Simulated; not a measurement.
# BaTiO3: convergence and cost

Aim, for BaTiO3: see how the mixing preconditioner moves the results, then test the SCF method.

Method: DFT PBE, scalar-relativistic, plane waves, PAW.

3 further runs of the same task are left out: 1 for a broken database entry, 1 that didn't finish, 1 set aside as unsound or not needed. Runs told in other sessions of the task aren't counted.

### Step 1. The system as given

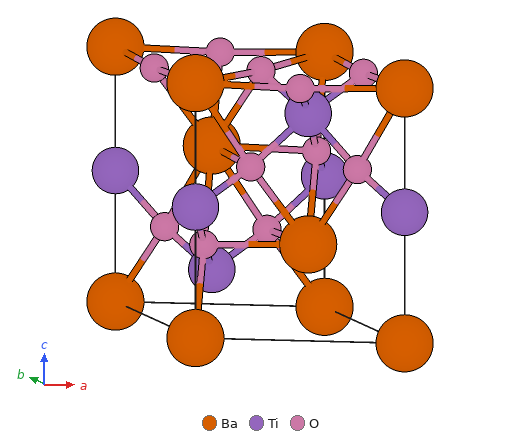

Start, viewed slightly off an axis; barium orange, titanium purple, oxygen pink. Atoms on the faces are drawn again on the opposite ones. The cell drawn here is the conventional one.

Coordinates:

```cif
data_structure
_symmetry_space_group_name_H-M 'R3m:H'
_symmetry_Int_Tables_number 160
_cell_length_a 5.6553
_cell_length_b 5.6553
_cell_length_c 6.9532
_cell_angle_alpha 90.000
_cell_angle_beta 90.000
_cell_angle_gamma 120.000
_cell_volume 192.59
loop_
_atom_site_label
_atom_site_type_symbol
_atom_site_symmetry_multiplicity
_atom_site_Wyckoff_symbol
_atom_site_fract_x
_atom_site_fract_y
_atom_site_fract_z
_atom_site_occupancy
Ba1 Ba 3 a 0.00000 0.00000 0.00000 1
Ti1 Ti 3 a 0.33333 0.66667 0.18067 1
O1 O 9 b 0.17003 0.34007 0.32157 1
```

The structure comes from the Crystallography Open Database; it is used as listed.

### Step 2. The base input

The input, input.yaml:

```yaml
crystal:
  lattice:
    - [2.8276681575, 1.6325549719, 2.317731608]
    - [-2.8276681575, 1.6325549719, 2.317731608]
    - [0.0, -3.2651099438, 2.317731608]
  atoms:
    - { symbol: Ba, position: [0.0, 0.0, 0.0] }
    - { symbol: Ti, position: [0.514, 0.514, 0.514] }
    - { symbol: O, position: [0.4916, 0.4916, 0.9815] }
    - { symbol: O, position: [0.4916, 0.9815, 0.4916] }
    - { symbol: O, position: [0.9815, 0.4916, 0.4916] }
basis:
  ecutwfc: 420
kpoints:
  mp_grid: { grid: [6, 6, 6] }
hamiltonian:
  xc: pbe
scf:
  occupations: { method: gaussian, width: 0.02 }
output:
  forces: true
  stress: true
  eigenvalues: true
  populations: true
  write_density: true
  write_potential: true
  elf: true
  volumetric_format: npy
```

It was run beforehand and gave: -2031.9183 eV/atom at zero smearing, pressure 5.01 GPa, largest force 0.181 eV/Å, gap on the mesh 2.41 eV, in 6 SCF cycles and 7.7 s.

### Step 3. Mixing preconditioner: none

Changes to input.yaml since step 2:

```diff
@@ -19,2 +19,6 @@
   occupations: { method: gaussian, width: 0.02 }
+  mixing: { preconditioner: none }
+  max_iter: 120
+  lower_state_search: "off"
+  initial_density: { chi_scale: 0, normalization: atom }
 output:
@@ -23,6 +27 @@
   eigenvalues: true
-  populations: true
-  write_density: true
-  write_potential: true
-  elf: true
-  volumetric_format: npy
```

Command:

```bash
$ dft run input.yaml --threads 1 --pin off --max-ram 2560MiB --backend cpu --events-out ev --progress --plain --runs-dir out
```

The log of the run, shortened:

```text
Warning: RAYON_NUM_THREADS=1 ignored (pool sized by the plan → 1); use --threads N
[...]
Pseudopotentials: kind: paw
Pseudopotential: Ba, paw, valence charge 10, recommended cutoff 420 eV (normal), Ba.paw
Pseudopotential: Ti, paw, valence charge 12, recommended cutoff 420 eV (normal), Ti.paw
Pseudopotential: O, paw, valence charge 6, recommended cutoff 420 eV (normal), O.paw
Functional definition: PBE
[...]
Crystal: 5 atoms, lattice volume = 64.196 Å³
Basis set: ecut = 420 eV, 1237 PW (Γ), exchange–correlation on 54×54×54 points (8 copies of the dense FFT grid, shifted against one another)
Bands: 25, of which v1, the nominal top of the filled ones, is band 20 counted from 1 (19 counted from 0)
Symmetry: 6 space group operations
Space group: R3m (ITA 160), of the structure as read, at distance tolerance 4.0e-5 Å
k-points: 32 of 216 (time reversal used)
[...]
SCF iter   1: F=—  HF=-10165.793412 eV  |F-HF|=—  |Δ(HF+E_count)|=         —  Δρ=1.88e-1  dr2=2.49e1  ethr=3.10e-3  ⟨swp⟩=6.0  Hψ=3478  notcnv=0
[...]
SCF iter  12: F=-10159.591749 eV  HF=-10159.591749 eV  |F-HF|=7.09e-10  |Δ(HF+E_count)|=   3.28e-8  Δρ=4.85e-6  dr2=7.46e-9  ethr=2.50e-10  ⟨swp⟩=12.2  Hψ=4567  notcnv=0
[...]
SCF converged after 12 iterations
Free energy (F): -10159.591749 eV
[...]
E sigma→0 (E₀):  -10159.591749 eV
Fermi energy:    11.441659 eV
[...]
--- Forces (eV/Å), atoms counted from 1 ---
  atom   1  Ba     0.00000000    -0.00000000     0.09325416
  atom   2  Ti     0.00000000     0.00000000    -0.06069830
  atom   3  O      0.00000000    -0.18080385    -0.01085072
  atom   4  O     -0.15658073     0.09040193    -0.01085072
  atom   5  O      0.15658073     0.09040193    -0.01085072
[...]
--- Stress (GPa, compression-positive) ---
        5.099396      -0.000000      -0.000000
       -0.000000       5.099396      -0.000000
       -0.000000      -0.000000       4.830259
  P = ⅓ Tr σ = 5.0097 GPa (50.097 kbar)
--- Band table (eV; the first three rows and the last of 32) ---
  k-point 0: bands = ["-45.9672", "-22.2371", "-22.2371", "-22.2335", "-14.3920", "-6.5394", "-5.8791", "-5.8791", "0.4179", "0.4179", "0.4197", "8.0610", "8.0610", "8.0680", "8.9302", "8.9302", "9.1536", "9.7647", "9.8914", "9.8914", "12.6448", "12.6448", "12.7786", "14.7687", "14.7687"]
[...]
```

Wall time 10 s (1 thread of Arm Neoverse V1, shared host); peak memory 0.34 GiB.

Result: -2031.9183 eV/atom at zero smearing, pressure 5.01 GPa, largest force 0.181 eV/Å and a gap of 2.41 eV on the mesh.

### Step 4. Mixing preconditioner: kerker

Changes to input.yaml since step 3:

```diff
@@ -19,3 +19,3 @@
   occupations: { method: gaussian, width: 0.02 }
-  mixing: { preconditioner: none }
+  mixing: { preconditioner: kerker }
   max_iter: 120
```

Command:

```bash
$ dft run input.yaml --threads 1 --pin off --max-ram 2560MiB --backend cpu --events-out ev --progress --plain --runs-dir out
```

The log of the run, shortened:

```text
Warning: RAYON_NUM_THREADS=1 ignored (pool sized by the plan → 1); use --threads N
[...]
Pseudopotentials: kind: paw
Pseudopotential: Ba, paw, valence charge 10, recommended cutoff 420 eV (normal), Ba.paw
Pseudopotential: Ti, paw, valence charge 12, recommended cutoff 420 eV (normal), Ti.paw
Pseudopotential: O, paw, valence charge 6, recommended cutoff 420 eV (normal), O.paw
Functional definition: PBE
[...]
Crystal: 5 atoms, lattice volume = 64.196 Å³
Basis set: ecut = 420 eV, 1237 PW (Γ), exchange–correlation on 54×54×54 points (8 copies of the dense FFT grid, shifted against one another)
Bands: 25, of which v1, the nominal top of the filled ones, is band 20 counted from 1 (19 counted from 0)
Symmetry: 6 space group operations
Space group: R3m (ITA 160), of the structure as read, at distance tolerance 4.0e-5 Å
k-points: 32 of 216 (time reversal used)
[...]
SCF iter   1: F=—  HF=-10165.793412 eV  |F-HF|=—  |Δ(HF+E_count)|=         —  Δρ=1.88e-1  dr2=2.49e1  ethr=3.10e-3  ⟨swp⟩=6.0  Hψ=3478  notcnv=0
[...]
SCF iter  10: F=-10159.591749 eV  HF=-10159.591749 eV  |F-HF|=2.51e-8  |Δ(HF+E_count)|=   4.82e-8  Δρ=8.35e-6  dr2=5.23e-8  ethr=2.50e-10  ⟨swp⟩=12.2  Hψ=4939  notcnv=0
[...]
SCF converged after 10 iterations
Free energy (F): -10159.591749 eV
[...]
E sigma→0 (E₀):  -10159.591749 eV
Fermi energy:    11.441708 eV
[...]
--- Forces (eV/Å), atoms counted from 1 ---
  atom   1  Ba     0.00000000    -0.00000000     0.09334219
  atom   2  Ti    -0.00000000     0.00000000    -0.06083753
  atom   3  O      0.00000000    -0.18102139    -0.01080423
  atom   4  O     -0.15676912     0.09051069    -0.01080423
  atom   5  O      0.15676912     0.09051069    -0.01080423
[...]
--- Stress (GPa, compression-positive) ---
        5.099717      -0.000000      -0.000000
       -0.000000       5.099717      -0.000000
       -0.000000      -0.000000       4.830552
  P = ⅓ Tr σ = 5.0100 GPa (50.100 kbar)
--- Band table (eV; the first three rows and the last of 32) ---
[... band rows left out ...]
[...]
```

It took 8.8 s on 1 thread of Arm Neoverse V1, shared host; peak memory 0.34 GiB.

This run gives -2031.9183 eV/atom at zero smearing, pressure 5.01 GPa, largest force 0.181 eV/Å and a gap of 2.41 eV on the mesh.

### Step 5. Mixing preconditioner set to kerker-dos

Changes to input.yaml since step 4:

```diff
@@ -19,3 +19,3 @@
   occupations: { method: gaussian, width: 0.02 }
-  mixing: { preconditioner: kerker }
+  mixing: { preconditioner: kerker_dos }
   max_iter: 120
```

Command:

```bash
$ dft run input.yaml --threads 1 --pin off --max-ram 2560MiB --backend cpu --events-out ev --progress --plain --runs-dir out
```

The log of the run:

```text
Warning: RAYON_NUM_THREADS=1 ignored (pool sized by the plan → 1); use --threads N
Engine: dft, aarch64-unknown-linux-gnu
Pseudopotentials: kind: paw
Pseudopotential: Ba, paw, valence charge 10, recommended cutoff 420 eV (normal), Ba.paw
Pseudopotential: Ti, paw, valence charge 12, recommended cutoff 420 eV (normal), Ti.paw
Pseudopotential: O, paw, valence charge 6, recommended cutoff 420 eV (normal), O.paw
Functional definition: PBE
  parameter kappa = 0.804
  parameter beta = 0.06672455060314922
  exchange = pbe_x(kappa = kappa, mu = beta*pi^2/3)
  correlation = pbe_c(beta = beta)
Crystal: 5 atoms, lattice volume = 64.196 Å³
Basis set: ecut = 420 eV, 1237 PW (Γ), exchange–correlation on 54×54×54 points (8 copies of the dense FFT grid, shifted against one another)
Bands: 25, of which v1, the nominal top of the filled ones, is band 20 counted from 1 (19 counted from 0)
Symmetry: 6 space group operations
Space group: R3m (ITA 160), of the structure as read, at distance tolerance 4.0e-5 Å
k-points: 32 of 216 (time reversal used)
Non-local potential: Ba, projectors of the file, l = 0: 3, l = 1: 2, l = 2: 2, l = 3: 2
Non-local potential: Ti, projectors of the file, l = 0: 3, l = 1: 2, l = 2: 3, l = 3: 1
Non-local potential: O, projectors of the file, l = 0: 2, l = 1: 2, l = 2: 1
PAW form: soft (Blöchl's): semilocal exchange-correlation on the pseudo side does not see the compensation charge
PAW one-centre angular grid: Ba, 194 points (default); XC on 64 Gauss nodes
PAW one-centre angular grid: Ti, 590 points (default); XC on 64 Gauss nodes
PAW one-centre angular grid: O, 110 points (default); XC on 64 Gauss nodes
Initial density: superposition of atomic densities (neutral atoms: chi_scale 0, normalization atom)
Initial wavefunctions: pseudopotential atomic-orbital guess
Functional: x = pbe(κ = 0.804, μ = 0.2195149727645171), c = pbe(β = 0.06672455060314922)
SCF iter   1: F=—  HF=-10165.793412 eV  |F-HF|=—  |Δ(HF+E_count)|=         —  Δρ=1.88e-1  dr2=2.49e1  ethr=3.10e-3  ⟨swp⟩=6.0  Hψ=3478  notcnv=0
SCF iter   2: F=—  HF=-10168.966534 eV  |F-HF|=—  |Δ(HF+E_count)|=    3.17e0  Δρ=3.91e-1  dr2=1.14e2  ethr=3.10e-3  ⟨swp⟩=4.1  Hψ=2386  notcnv=0  defer=32  recentre
SCF iter   3: F=—  HF=-10160.553931 eV  |F-HF|=—  |Δ(HF+E_count)|=    8.41e0  Δρ=7.76e-2  dr2=4.75e0  ethr=3.10e-3  ⟨swp⟩=4.0  Hψ=2360  notcnv=0  defer=25
SCF iter   4: F=—  HF=-10159.590560 eV  |F-HF|=—  |Δ(HF+E_count)|=   9.63e-1  Δρ=2.45e-2  dr2=1.68e-1  ethr=3.10e-3  ⟨swp⟩=2.8  Hψ=1686  notcnv=0  defer=32
SCF iter   5: F=—  HF=-10159.604425 eV  |F-HF|=—  |Δ(HF+E_count)|=   1.39e-2  Δρ=9.69e-3  dr2=8.18e-2  ethr=4.21e-4  ⟨swp⟩=2.5  Hψ=1496  notcnv=0  defer=32
SCF iter   6: F=—  HF=-10159.593308 eV  |F-HF|=—  |Δ(HF+E_count)|=   1.11e-2  Δρ=2.47e-3  dr2=5.56e-3  ethr=2.04e-4  ⟨swp⟩=2.2  Hψ=1184  notcnv=0  defer=32
SCF iter   7: F=—  HF=-10159.592781 eV  |F-HF|=—  |Δ(HF+E_count)|=   5.27e-4  Δρ=1.58e-3  dr2=2.17e-3  ethr=1.39e-5  ⟨swp⟩=2.0  Hψ=1294  notcnv=0  defer=32
SCF iter   8: F=—  HF=-10159.592548 eV  |F-HF|=—  |Δ(HF+E_count)|=   2.32e-4  Δρ=1.06e-3  dr2=9.66e-4  ethr=5.43e-6  ⟨swp⟩=1.1  Hψ=771  notcnv=0  defer=32
SCF iter   9: F=—  HF=-10159.592417 eV  |F-HF|=—  |Δ(HF+E_count)|=   1.32e-4  Δρ=5.76e-4  dr2=2.84e-4  ethr=2.41e-6  ⟨swp⟩=1.1  Hψ=785  notcnv=0  defer=32
SCF iter  10: F=—  HF=-10159.592358 eV  |F-HF|=—  |Δ(HF+E_count)|=   5.84e-5  Δρ=2.04e-5  dr2=3.40e-7  ethr=7.09e-7  ⟨swp⟩=2.3  Hψ=1131  notcnv=0  defer=32
SCF iter  11: F=—  HF=-10159.591749 eV  |F-HF|=—  |Δ(HF+E_count)|=   6.09e-4  Δρ=2.45e-5  dr2=2.37e-7  ethr=2.50e-10  ⟨swp⟩=12.5  Hψ=5292  notcnv=0
SCF iter  12: F=-10159.591749 eV  HF=-10159.591749 eV  |F-HF|=3.38e-8  |Δ(HF+E_count)|=   1.17e-8  Δρ=1.46e-5  dr2=8.19e-8  ethr=2.50e-10  ⟨swp⟩=3.0  Hψ=2721  notcnv=0
SCF 1 converged in 12 iterations: F = -10159.591749 eV  dr2 = 8.19e-8
SCF converged after 12 iterations
Free energy (F): -10159.591749 eV
Harris-Foulkes:  -10159.591749 eV  (|F-HF|=3.38e-8)
Internal energy: -10159.591749 eV  (E = F + TS)
E sigma→0 (E₀):  -10159.591749 eV
Fermi energy:    11.441645 eV
--- Per-component energies (eV) ---
  E_band       = -139.638164
  E_kinetic    = 972.031886
  E_local      = -2119.742437  (includes V_loc(G=0)·N_el)
  E_nonlocal   = 203.954782
  E_hartree    = 830.238982
  E_xc         = -491.879106
  E_vxc        = -546.683142  (∫ρ·V_xc dr)
  E_paw        = -6745.042892  (= ΣΔE_a)
  E_vpaw       = -309.680524  (= ΣTr[D̂ρ^β])
  E_aug_tail   = 0.007346  (compensation charges beyond the density's cutoff)
  E_ewald      = -2809.160310
  E_smearing   = -0.000000  (= −TS)
  E_closure    = -0.000000  (closes the sum)
  Σ components = -10159.591749   (vs F -10159.591749, Δ=0.00e0)
--- Forces (eV/Å), atoms counted from 1 ---
  atom   1  Ba     0.00000000    -0.00000000     0.09322618
  atom   2  Ti     0.00000000     0.00000000    -0.06061477
  atom   3  O      0.00000000    -0.18075039    -0.01086210
  atom   4  O     -0.15653443     0.09037520    -0.01086210
  atom   5  O      0.15653443     0.09037520    -0.01086210
  max |Σ_I F_I| component: 2.51e-5 eV/Å
--- Stress (GPa, compression-positive) ---
        5.099210      -0.000000      -0.000000
       -0.000000       5.099210      -0.000000
       -0.000000      -0.000000       4.830032
  P = ⅓ Tr σ = 5.0095 GPa (50.095 kbar)
--- Band table (eV; the first three rows and the last of 32) ---
  k-point 0: bands = ["-45.9674", "-22.2372", "-22.2372", "-22.2336", "-14.3920", "-6.5393", "-5.8791", "-5.8791", "0.4179", "0.4179", "0.4197", "8.0610", "8.0610", "8.0680", "8.9302", "8.9302", "9.1537", "9.7648", "9.8915", "9.8915", "12.6447", "12.6447", "12.7786", "14.7686", "14.7686"]
  k-point 1: bands = ["-45.9672", "-22.2495", "-22.2367", "-22.2341", "-14.3625", "-6.5609", "-5.8709", "-5.8523", "0.4578", "0.4594", "0.5220", "7.6125", "7.9820", "7.9954", "8.6562", "8.6880", "8.9952", "9.3478", "9.7701", "9.7900", "12.6903", "13.0185", "13.0465", "14.7655", "15.3875"]
  k-point 2: bands = ["-45.9667", "-22.2757", "-22.2356", "-22.2331", "-14.3022", "-6.6854", "-5.8545", "-5.6985", "0.5405", "0.5447", "0.7247", "6.7743", "7.7395", "7.7528", "8.3137", "8.3539", "8.7033", "8.8087", "9.4721", "9.5503", "12.7578", "13.7009", "13.7855", "14.7526", "16.1836"]
  k-point 31: bands = ["-45.9648", "-22.2837", "-22.2837", "-22.2798", "-14.1283", "-5.6614", "-5.6525", "-5.6525", "-0.2974", "-0.2974", "-0.2919", "5.9410", "6.5935", "6.5935", "7.9120", "7.9120", "7.9498", "10.2238", "10.2238", "10.2387", "14.6292", "14.7615", "14.7615", "16.9633", "16.9633"]
```

Wall time 10 s (1 thread of Arm Neoverse V1, shared host); peak memory 0.35 GiB.

This run gives -2031.9183 eV/atom at zero smearing, pressure 5.01 GPa, largest force 0.181 eV/Å and a gap of 2.41 eV on the mesh.

### Step 6. Mixing preconditioner set to ldos

Changes to input.yaml since step 5:

```diff
@@ -19,3 +19,3 @@
   occupations: { method: gaussian, width: 0.02 }
-  mixing: { preconditioner: kerker_dos }
+  mixing: { preconditioner: ldos }
   max_iter: 120
```

Command:

```bash
$ dft run input.yaml --threads 1 --pin off --max-ram 2560MiB --backend cpu --events-out ev --progress --plain --runs-dir out
```

The log of the run, shortened:

```text
Warning: RAYON_NUM_THREADS=1 ignored (pool sized by the plan → 1); use --threads N
[...]
Pseudopotentials: kind: paw
Pseudopotential: Ba, paw, valence charge 10, recommended cutoff 420 eV (normal), Ba.paw
Pseudopotential: Ti, paw, valence charge 12, recommended cutoff 420 eV (normal), Ti.paw
Pseudopotential: O, paw, valence charge 6, recommended cutoff 420 eV (normal), O.paw
Functional definition: PBE
[...]
Crystal: 5 atoms, lattice volume = 64.196 Å³
Basis set: ecut = 420 eV, 1237 PW (Γ), exchange–correlation on 54×54×54 points (8 copies of the dense FFT grid, shifted against one another)
Bands: 25, of which v1, the nominal top of the filled ones, is band 20 counted from 1 (19 counted from 0)
Symmetry: 6 space group operations
Space group: R3m (ITA 160), of the structure as read, at distance tolerance 4.0e-5 Å
k-points: 32 of 216 (time reversal used)
[...]
SCF iter   1: F=—  HF=-10165.793412 eV  |F-HF|=—  |Δ(HF+E_count)|=         —  Δρ=1.88e-1  dr2=2.49e1  ethr=3.10e-3  ⟨swp⟩=6.0  Hψ=3478  notcnv=0
[...]
SCF iter  11: F=-10159.591749 eV  HF=-10159.591749 eV  |F-HF|=8.15e-9  |Δ(HF+E_count)|=   1.12e-8  Δρ=7.79e-6  dr2=1.03e-8  ethr=2.50e-10  ⟨swp⟩=12.8  Hψ=4660  notcnv=0
[...]
SCF converged after 11 iterations
Free energy (F): -10159.591749 eV
[...]
E sigma→0 (E₀):  -10159.591749 eV
Fermi energy:    11.441713 eV
[...]
--- Forces (eV/Å), atoms counted from 1 ---
  atom   1  Ba     0.00000000    -0.00000000     0.09326010
  atom   2  Ti    -0.00000000     0.00000000    -0.06076713
  atom   3  O      0.00000000    -0.18084111    -0.01083650
  atom   4  O     -0.15661299     0.09042055    -0.01083650
  atom   5  O      0.15661299     0.09042055    -0.01083650
[...]
--- Stress (GPa, compression-positive) ---
        5.099554      -0.000000      -0.000000
       -0.000000       5.099554      -0.000000
       -0.000000      -0.000000       4.830374
  P = ⅓ Tr σ = 5.0098 GPa (50.098 kbar)
--- Band table (eV; the first three rows and the last of 32) ---
[... band rows left out ...]
[...]
```

Run time: 9.8 s. Hardware: 1 thread of Arm Neoverse V1, shared host; peak memory 0.35 GiB.

This run gives -2031.9183 eV/atom at zero smearing, pressure 5.01 GPa, largest force 0.181 eV/Å and a gap of 2.41 eV on the mesh.

### Step 7. Summary: the mixing preconditioner

All start from plain superposed atomic densities.

| mixing preconditioner | converged | SCF cycles | energy above the lowest (meV/atom) | CPU time |
| --- | --- | --- | --- | --- |
| none | yes | 12 | 0.00 | 10 s |
| kerker | yes | 10 | 0.00 | 8.8 s |
| kerker-dos | yes | 12 | 0.00 | 10 s |
| ldos | yes | 11 | 0.00 | 9.8 s |

Times: CPU seconds on a shared machine, a rough guide.

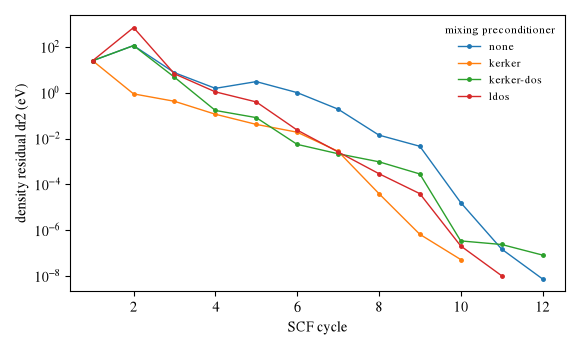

Density residual by cycle (the first 60 at most).

### Step 8. SCF method set to broyden

Changes to input.yaml since step 6:

```diff
@@ -19,3 +19,3 @@
   occupations: { method: gaussian, width: 0.02 }
-  mixing: { preconditioner: ldos }
+  mixing: { algorithm: broyden }
   max_iter: 120
```

Command:

```bash
$ dft run input.yaml --threads 1 --pin off --max-ram 2560MiB --backend cpu --events-out ev --progress --plain --runs-dir out
```

The log of the run, shortened:

```text
Warning: RAYON_NUM_THREADS=1 ignored (pool sized by the plan → 1); use --threads N
[...]
Pseudopotentials: kind: paw
Pseudopotential: Ba, paw, valence charge 10, recommended cutoff 420 eV (normal), Ba.paw
Pseudopotential: Ti, paw, valence charge 12, recommended cutoff 420 eV (normal), Ti.paw
Pseudopotential: O, paw, valence charge 6, recommended cutoff 420 eV (normal), O.paw
Functional definition: PBE
[...]
Crystal: 5 atoms, lattice volume = 64.196 Å³
Basis set: ecut = 420 eV, 1237 PW (Γ), exchange–correlation on 54×54×54 points (8 copies of the dense FFT grid, shifted against one another)
Bands: 25, of which v1, the nominal top of the filled ones, is band 20 counted from 1 (19 counted from 0)
Symmetry: 6 space group operations
Space group: R3m (ITA 160), of the structure as read, at distance tolerance 4.0e-5 Å
k-points: 32 of 216 (time reversal used)
[...]
SCF converged after 11 iterations
Stability not checked: this state was not tested for a lower state beside it, because the mixer in use, unlike msr1, does not test its closes by its own steps (another_mixer; see scf.mixing.algorithm and scf.lower_state_search)
Free energy (F): -10159.591749 eV
[...]
E sigma→0 (E₀):  -10159.591749 eV
Fermi energy:    11.441691 eV
[...]
--- Forces (eV/Å), atoms counted from 1 ---
  atom   1  Ba     0.00000000     0.00000000     0.09326365
  atom   2  Ti     0.00000000     0.00000000    -0.06075588
  atom   3  O      0.00000000    -0.18084196    -0.01083714
  atom   4  O     -0.15661373     0.09042098    -0.01083714
  atom   5  O      0.15661373     0.09042098    -0.01083714
[...]
--- Stress (GPa, compression-positive) ---
        5.099498      -0.000000      -0.000000
       -0.000000       5.099498      -0.000000
        0.000000      -0.000000       4.830354
  P = ⅓ Tr σ = 5.0098 GPa (50.098 kbar)
--- Band table (eV; the first three rows and the last of 32) ---
[... band rows left out ...]
[...]
```

Wall time 9.4 s (1 thread of Arm Neoverse V1, shared host); peak memory 0.35 GiB.

This run gives -2031.9183 eV/atom at zero smearing, pressure 5.01 GPa, largest force 0.181 eV/Å and a gap of 2.41 eV on the mesh.

[end of part 1 of 2]
